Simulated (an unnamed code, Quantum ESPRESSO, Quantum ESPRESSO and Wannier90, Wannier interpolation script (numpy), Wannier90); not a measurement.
# Spin Hall response of MgPd

Wanted: a Wannier model of MgPd with spin–orbit coupling and its spin Hall conductivity.

Program: Quantum ESPRESSO and Wannier90. Level of theory: PBE, plane waves, spinors with spin–orbit coupling; Wannier interpolation. Results are calculated unless marked as measured.

In doubt: a PseudoDojo file used here is known to give poor structures and forces, which bears on pressures, cells, forces and phonons.

### 1. The structure

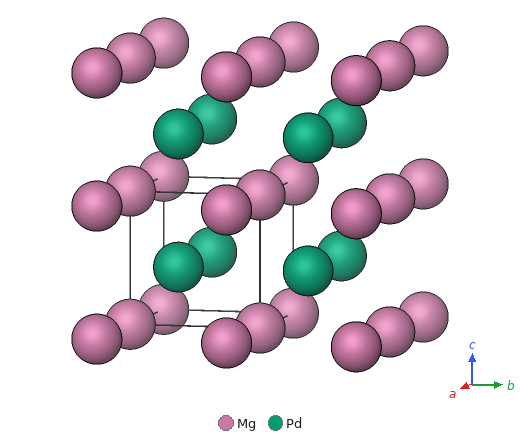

The cell as given, slightly off an axis (magnesium pink, palladium teal). 2×2×2 cells are drawn. Some periodic images of atoms are drawn too.

The cell is taken from the Crystallography Open Database. 

### 2. The state with spin–orbit coupling

A spin Hall current needs spin–orbit coupling here, so the states are spinors from the start. The run fixes the density and the energy scale for the windows of the Wannier step.

Contents of scf.in:

```
&control
  calculation = 'scf', prefix = 'w', outdir = './tmp', pseudo_dir = './pseudo'
/
&system
  ibrav = 0, nat = 2, ntyp = 2
  ecutwfc = 71
  occupations = 'smearing', smearing = 'fd', degauss = 0.003675
  nbnd = 45
  noncolin = .true., lspinorb = .true.
/
&electrons
  conv_thr = 1e-09, mixing_beta = 0.4, mixing_mode = 'plain', electron_maxstep = 100
/
CELL_PARAMETERS angstrom
 3.16000000 0.00000000 0.00000000
 0.00000000 3.16000000 0.00000000
 0.00000000 0.00000000 3.16000000
ATOMIC_SPECIES
 Mg 1.0 Mg.upf
 Pd 1.0 Pd.upf
ATOMIC_POSITIONS crystal
 Mg 0.00000000 0.00000000 0.00000000
 Pd 0.50000000 0.50000000 0.50000000
K_POINTS automatic
 7 7 7 0 0 0
```

The run is started by

```
> OMP_NUM_THREADS=1 mpirun -n 4 pw.x -nk 4 -in scf.in > scf.out
```

Output:

```text
[excerpt: banner, timings and solver notes left out]
Program PWSCF v.7.5 starts
     bravais-lattice index     =            0
     lattice parameter (alat)  =       5.9715  a.u.
     unit-cell volume          =     212.9403 (a.u.)^3
     number of atoms/cell      =            2
     number of atomic types    =            2
     number of electrons       =        28.00
     number of Kohn-Sham states=           45
     kinetic-energy cutoff     =      71.0000  Ry
     charge density cutoff     =     284.0000  Ry
     scf convergence threshold =      1.0E-09
     mixing beta               =       0.4000
     number of iterations used =            8  plain     mixing
     Exchange-correlation= PBE
                           (   1   4   3   4   0   0   0)
     Non magnetic calculation with spin-orbit
     celldm(1)=   5.971535  celldm(2)=   0.000000  celldm(3)=   0.000000
     celldm(4)=   0.000000  celldm(5)=   0.000000  celldm(6)=   0.000000
     crystal axes: (cart. coord. in units of alat)
               a(1) = (   1.000000   0.000000   0.000000 )
               a(2) = (   0.000000   1.000000   0.000000 )
               a(3) = (   0.000000   0.000000   1.000000 )
     reciprocal axes: (cart. coord. in units 2 pi/alat)
               b(1) = (  1.000000  0.000000  0.000000 )
               b(2) = (  0.000000  1.000000  0.000000 )
               b(3) = (  0.000000  0.000000  1.000000 )
     PseudoPot. # 1 for Mg read from file:
     ./pseudo/Mg.upf
     Pseudo is Norm-conserving, Zval = 10.0
     Generated using ONCVPSP code by D. R. Hamann
     PseudoPot. # 2 for Pd read from file:
     ./pseudo/Pd.upf
     Pseudo is Norm-conserving + core correction, Zval = 18.0
     Generated using ONCVPSP code by D. R. Hamann
     atomic species   valence    mass     pseudopotential
     Mg               10.00     1.00000     Mg( 1.00)
     Pd               18.00     1.00000     Pd( 1.00)
     48 Sym. Ops., with inversion, found
   Cartesian axes
     site n.     atom                  positions (alat units)
         1        Mg     tau(   1) = (   0.0000000   0.0000000   0.0000000  )
         2        Pd     tau(   2) = (   0.5000000   0.5000000   0.5000000  )
     number of k points=    20  Fermi-Dirac smearing, width (Ry)=  0.0037
                       cart. coord. in units 2pi/alat
        k(    1) = (   0.0000000   0.0000000   0.0000000), wk =   0.0029155
        k(    2) = (   0.0000000   0.0000000   0.1428571), wk =   0.0174927
[... cut ...]
    30.6922  30.6922  32.1271  32.1460  32.1529
          k = 0.2857 0.2857 0.4286 (  2152 PWs)   bands (ev):
   -70.7241 -70.7241 -61.4585 -61.4585 -39.5825 -39.5825 -35.1309 -35.1309
   -35.1179 -35.1179 -28.4344 -28.4344 -28.1492 -28.1492 -28.1444 -28.1444
     9.2923   9.2923   9.8984   9.8984  10.1661  10.1661  11.0649  11.0649
    11.3808  11.3808  13.0455  13.0455  15.3173  15.3173  19.2698  19.2698
    20.5755  20.5755  21.6636  21.6636  22.2874  22.2874  25.4402  25.4402
    28.4755  28.4755  33.1184  33.1184  34.5344
          k = 0.2857 0.4286 0.4286 (  2165 PWs)   bands (ev):
   -70.7232 -70.7232 -61.4581 -61.4581 -39.5859 -39.5859 -35.1358 -35.1358
   -35.1226 -35.1226 -28.4366 -28.4366 -28.1515 -28.1515 -28.1465 -28.1465
     9.2260   9.2260   9.7893   9.7893   9.9778   9.9778  11.2521  11.2521
    12.0919  12.0919  14.2077  14.2077  15.8470  15.8470  17.5314  17.5314
    19.8516  19.8516  21.5797  21.5797  23.1447  23.1447  23.4427  23.4427
    25.9069  25.9069  34.9258  34.9258  36.4313
          k = 0.4286 0.4286 0.4286 (  2179 PWs)   bands (ev):
   -70.7224 -70.7224 -61.4578 -61.4578 -39.5891 -39.5891 -35.1338 -35.1338
   -35.1337 -35.1337 -28.4390 -28.4390 -28.1517 -28.1517 -28.1512 -28.1512
     9.3698   9.3698   9.4618   9.4618   9.6482   9.6482  12.1179  12.1179
    12.1484  12.1484  15.5168  15.5168  17.1090  17.1090  17.3307  17.3307
    19.8124  19.8124  21.1403  21.1403  21.1766  21.1766  21.6194  21.6194
    23.2839  23.2839  38.4812  38.4824  38.4858
     the Fermi energy is    13.8946 ev
!    total energy              =    -389.84452439 Ry
     estimated scf accuracy    <          7.3E-10 Ry
     smearing contrib. (-TS)   =      -0.00062425 Ry
     internal energy E=F+TS    =    -389.84390014 Ry
     The total energy is F=E-TS. E is the sum of the following terms:
     one-electron contribution =    -180.46287381 Ry
     hartree contribution      =      98.75923496 Ry
     xc contribution           =     -58.33661918 Ry
     ewald contribution        =    -249.80364211 Ry
     convergence has been achieved in   9 iterations
     XML data file, charge density, pseudopotentials, collected wavefunctions
     Called by init_run:
     Called by electrons:
     Called by c_bands:
     Called by *egterg:
     Called by h_psi:
                                        0.00s GPU  (     158 calls)
     General routines
     Parallel routines
=------------------------------------------------------------------------------=
   JOB DONE.
=------------------------------------------------------------------------------=
=------------------------------------------------------------------------------=
   JOB DONE.
=------------------------------------------------------------------------------=
```

Run time: 15 s. Hardware: 4 MPI ranks of Intel Xeon Platinum 8259CL at 2.50GHz (Skylake/Cascade Lake), shared host; 57 s of CPU time.

Read from the output:

```
Fermi energy : 13.89 eV
```

The run, held to time reversal, converged; its Fermi energy lies at 13.89 eV on this program's zero.

### 3. Reference path

A path that lies mostly off the mesh serves as the test of the interpolation.

Contents of bands.in:

```
&control
  calculation = 'bands', prefix = 'w', outdir = './tmp', pseudo_dir = './pseudo', verbosity = 'low'
/
&system
  ibrav = 0, nat = 2, ntyp = 2
  ecutwfc = 71
  occupations = 'smearing', smearing = 'fd', degauss = 0.003675
  nbnd = 45
  noncolin = .true., lspinorb = .true.
/
&electrons
  conv_thr = 1e-09, mixing_beta = 0.4, mixing_mode = 'plain', electron_maxstep = 100, diago_full_acc = .true.
/
CELL_PARAMETERS angstrom
 3.16000000 0.00000000 0.00000000
 0.00000000 3.16000000 0.00000000
 0.00000000 0.00000000 3.16000000
ATOMIC_SPECIES
 Mg 1.0 Mg.upf
 Pd 1.0 Pd.upf
ATOMIC_POSITIONS crystal
 Mg 0.00000000 0.00000000 0.00000000
 Pd 0.50000000 0.50000000 0.50000000
K_POINTS crystal_b
6
 0.00000000 0.00000000 0.00000000 10
 0.00000000 0.50000000 0.00000000 10
 0.50000000 0.50000000 0.00000000 10
 0.00000000 0.00000000 0.00000000 10
 0.50000000 0.50000000 0.50000000 10
 0.00000000 0.50000000 0.00000000 10
```

The run is started by

```
> OMP_NUM_THREADS=1 mpirun -n 4 pw.x -nk 4 -in bands.in > bands.out
```

Output:

```text
[excerpt: banner, timings and solver notes left out]
[banner, memory and clock lines left out]
     bravais-lattice index     =            0
     lattice parameter (alat)  =       5.9715  a.u.
     unit-cell volume          =     212.9403 (a.u.)^3
     number of atoms/cell      =            2
     number of atomic types    =            2
     number of electrons       =        28.00
     number of Kohn-Sham states=           45
     kinetic-energy cutoff     =      71.0000  Ry
     charge density cutoff     =     284.0000  Ry
     Exchange-correlation= PBE
[...]
k = 0.0000 0.5000 0.0000 (  2104 PWs)   bands (ev):
   -70.7265 -70.7265 -61.4600 -61.4600 -39.5704 -39.5704 -35.1260 -35.1260
   -35.0876 -35.0876 -28.4280 -28.4280 -28.1471 -28.1471 -28.1319 -28.1319
     8.6874   8.6874   9.9470   9.9470  10.2223  10.2223  10.7362  10.7362
    10.9240  10.9240  11.7345  11.7345  13.3874  13.3874  22.2524  22.2524
    23.9872  23.9872  24.2680  24.2680  26.7915  26.7915  26.8709  26.8709
    27.6598  27.6598  28.8947  28.8947  30.4403
     XML data file, pseudopotentials, collected wavefunctions
                                        0.00s GPU  (     384 calls)
                                        0.00s GPU  (     384 calls)
```

The job ended after 22 s (4 MPI ranks; 87 s of CPU time).

### 4. Non-self-consistent run

This interface needs every point of a uniform mesh, without symmetry, and many empty states for the outer window.

Contents of nscf.in:

```
&control
  calculation = 'nscf', prefix = 'w', outdir = './tmp', pseudo_dir = './pseudo', verbosity = 'low'
/
&system
  ibrav = 0, nat = 2, ntyp = 2
  ecutwfc = 71
  occupations = 'smearing', smearing = 'fd', degauss = 0.003675
  nbnd = 70
  noncolin = .true., lspinorb = .true.
  nosym = .true., noinv = .true.
/
&electrons
  conv_thr = 1e-09, mixing_beta = 0.4, mixing_mode = 'plain', electron_maxstep = 100, diago_full_acc = .true.
/
CELL_PARAMETERS angstrom
 3.16000000 0.00000000 0.00000000
 0.00000000 3.16000000 0.00000000
 0.00000000 0.00000000 3.16000000
ATOMIC_SPECIES
 Mg 1.0 Mg.upf
 Pd 1.0 Pd.upf
ATOMIC_POSITIONS crystal
 Mg 0.00000000 0.00000000 0.00000000
 Pd 0.50000000 0.50000000 0.50000000
K_POINTS crystal
64
 0.0000000000 0.0000000000 0.0000000000 0.01562500
 0.0000000000 0.0000000000 0.2500000000 0.01562500
 0.0000000000 0.0000000000 0.5000000000 0.01562500
 ... (the rest of the uniform mesh)
```

The run is started by

```
> OMP_NUM_THREADS=1 mpirun -n 4 pw.x -nk 4 -in nscf.in > nscf.out
```

Output:

```text
[excerpt: banner, timings and solver notes left out]
[banner, memory and clock lines left out]
     bravais-lattice index     =            0
     lattice parameter (alat)  =       5.9715  a.u.
     unit-cell volume          =     212.9403 (a.u.)^3
     number of atoms/cell      =            2
     number of atomic types    =            2
     number of electrons       =        28.00
     number of Kohn-Sham states=           70
     kinetic-energy cutoff     =      71.0000  Ry
     charge density cutoff     =     284.0000  Ry
[...]
19.6675  19.6675  24.8111  24.8111  24.9320  24.9320  26.1194  26.1194
    30.8196  30.8196  30.8553  30.8553  32.5089  32.5089  35.9960  35.9960
    36.0582  36.0582  37.1519  37.1519  37.1800  37.1800  40.7566  40.7566
    41.0161  41.0161  43.3326  43.3326  45.5643  45.5643  46.7964  46.7964
    46.8545  46.8545  49.9206  49.9206  50.0030  50.0030
     the Fermi energy is    13.5761 ev
     (compare with:    13.8946 eV, computed in scf)
     XML data file, pseudopotentials, collected wavefunctions
                                        0.00s GPU  (     615 calls)
                                        0.00s GPU  (     615 calls)
```

It took 50 s on 4 MPI ranks.

### 5. The interface to Wannier90

Overlaps between neighbouring points give spreads and the position operator; the spin matrices serve the spin current.

Contents of pw2wan.in:

```
&inputpp
  outdir = './tmp', prefix = 'w', seedname = 'w'
  write_mmn = .true., write_amn = .true., write_spn = .true., spn_formatted = .true.
/
```

The run is started by

```
> OMP_NUM_THREADS=1 mpirun -n 4 pw2wannier90.x -in pw2wan.in > pw2wannier90.out
```

Output:

```text
[excerpt: banner, timings and solver notes left out]
[banner, memory and clock lines left out]
     Reading nscf_save data
     ./tmp/w.save/
     IMPORTANT: XC functional enforced from input :
     Exchange-correlation= PBE
                           (   1   4   3   4   0   0   0)
     Any further DFT definition will be discarded
     Please, verify this is what you really want
     Reading collected, re-writing distributed wavefunctions
      Spin CASE ( non-collinear )
  Wannier mode is: standalone
  -----------------
  *** Reading nnkp
  -----------------
[...]
0.000000    0.000000    0.000000  1  1  1    1.000000
[... cut ...]
  *** Compute  A projections
  Number of local k points =       64
  AMN calculated
  ---------------
  *** Compute  M
  ---------------
  Number of local k points =       64
  MMN calculated
  ------------------
  *** Compute  Spin
  ------------------
  Number of local k points =       64
  SPIN calculated
  *** Orbital terms are not computed
  *** SHC terms are not computed
  ----------------
  *** Write bands
  ----------------
  *** Plot info is not printed
  *** Parity info is not printed
  ------------
  *** Stop pp
  ------------
     Internal routines:
     Internal routines:
```

Elapsed: 17 s, on 4 MPI ranks.

### 6. Another try

This run tests a mistake that is easy to make.

Contents of w.win:

```
num_wann = 24
num_bands = 54
exclude_bands = 1-16
dis_win_max = 45.9
dis_froz_max = 16.89
dis_num_iter = 200
dis_conv_tol = 1e-7
dis_mix_ratio = 0.8
num_iter = 200
conv_tol = 1e-6
conv_window = 4
num_print_cycles = 50
guiding_centres = true
spinors = true
spn_formatted = true
write_u_matrices = true
begin projections
f=0.000000,0.000000,0.000000:s;p
f=0.500000,0.500000,0.500000:s;p;d
end projections
begin unit_cell_cart
ang
 3.16000000 0.00000000 0.00000000
 0.00000000 3.16000000 0.00000000
 0.00000000 0.00000000 3.16000000
end unit_cell_cart
begin atoms_frac
Mg 0.00000000 0.00000000 0.00000000
Pd 0.50000000 0.50000000 0.50000000
end atoms_frac
mp_grid = 4 4 4
begin kpoints
 0.0000000000 0.0000000000 0.0000000000
 0.0000000000 0.0000000000 0.2500000000
 0.0000000000 0.0000000000 0.5000000000
 ... (the rest of the uniform mesh)
end kpoints
```

The run is started by

```
> OMP_NUM_THREADS=1 wannier90.x w > wannier90_bad.out
```

Output:

```text
[excerpt: banners, tables of k-points and intermediate centres left out]
                                    SYSTEM
                                    ------
                              Lattice Vectors (Ang)
                    a_1     3.160000   0.000000   0.000000
                    a_2     0.000000   3.160000   0.000000
                    a_3     0.000000   0.000000   3.160000
                   Unit Cell Volume:      31.55450  (Ang^3)
                        Reciprocal-Space Vectors (Ang^-1)
                    b_1     1.988350   0.000000   0.000000
                    b_2     0.000000   1.988350   0.000000
                    b_3     0.000000   0.000000   1.988350
 *----------------------------------------------------------------------------*
 |   Site       Fractional Coordinate          Cartesian Coordinate (Ang)     |
 +----------------------------------------------------------------------------+
 | mg   1   0.00000   0.00000   0.00000   |    0.00000   0.00000   0.00000    |
 | pd   1   0.50000   0.50000   0.50000   |    1.58000   1.58000   1.58000    |
 *----------------------------------------------------------------------------*
                                ------------
                                K-POINT GRID
[... cut ...]
 *----------------------------------------------------------------------------*
 *------------------------------- DISENTANGLE --------------------------------*
 |  Using band disentanglement                :                 T             |
 |  Total number of iterations                :               200             |
 |  Mixing ratio                              :             0.800             |
 |  Convergence tolerence                     :         1.000E-07             |
 |  Convergence window                        :                 3             |
 *----------------------------------------------------------------------------*
 *---------------------------------- K-MESH ----------------------------------*
 +----------------------------------------------------------------------------+
 |                    Distance to Nearest-Neighbour Shells                    |
 |                    ------------------------------------                    |
 |          Shell             Distance (Ang^-1)          Multiplicity         |
 |          -----             -----------------          ------------         |
 +----------------------------------------------------------------------------+
 | The b-vectors are chosen automatically                                     |
 | The following shells are used:                       1                     |
 +----------------------------------------------------------------------------+
 |                        Shell   # Nearest-Neighbours                        |
 |                        -----   --------------------                        |
 |                          1               6                                 |
 +----------------------------------------------------------------------------+
 | Completeness relation is fully satisfied [Eq. (B1), PRB 56, 12847 (1997)]  |
 +----------------------------------------------------------------------------+
 |                  b_k Vectors (Ang^-1) and Weights (Ang^2)                  |
 |                  ----------------------------------------                  |
 |            No.         b_k(x)      b_k(y)      b_k(z)        w_b           |
 |            ---        --------------------------------     --------        |
 +----------------------------------------------------------------------------+
 |                           b_k Directions (Ang^-1)                          |
 |                           -----------------------                          |
 |            No.           x           y           z                         |
 |            ---        --------------------------------                     |
 +----------------------------------------------------------------------------+
 Starting a new Wannier90 calculation ...
 Reading overlaps from w.mmn
 Reading projections from w.amn
 Exiting.......
 w.amn has too many projections to be used without selecting a subset
 (rank: 0)
```

The input was rejected at the start.

The program's message: “w.amn has too many projections to be used without selecting a subset”

The fault put into the input: num_wann against the projections.

The number of functions must equal the number of projections that were written, unless a subset of them is selected.

[end of part 1 of 3]

[Logs and program files are shortened in this print: banners, set-up blocks, solver, clock and traceback lines can be left out without a mark of their own.]

[Logs are printed without paths, hosts, clocks, repeated set-up lines and the standing remarks that a program may print on its own settings, such as how far it seeks lower states.]

[Hosts, paths, dates, database ids (printed as entryN), source tags and the programs' standing remarks are cut or masked in the printed files.]

[Where a cell is said to come from a database of computed structures, the database is the Materials Project.]

[Lattice constants of own cells that a recipe calls measured were typed without a cited source.]
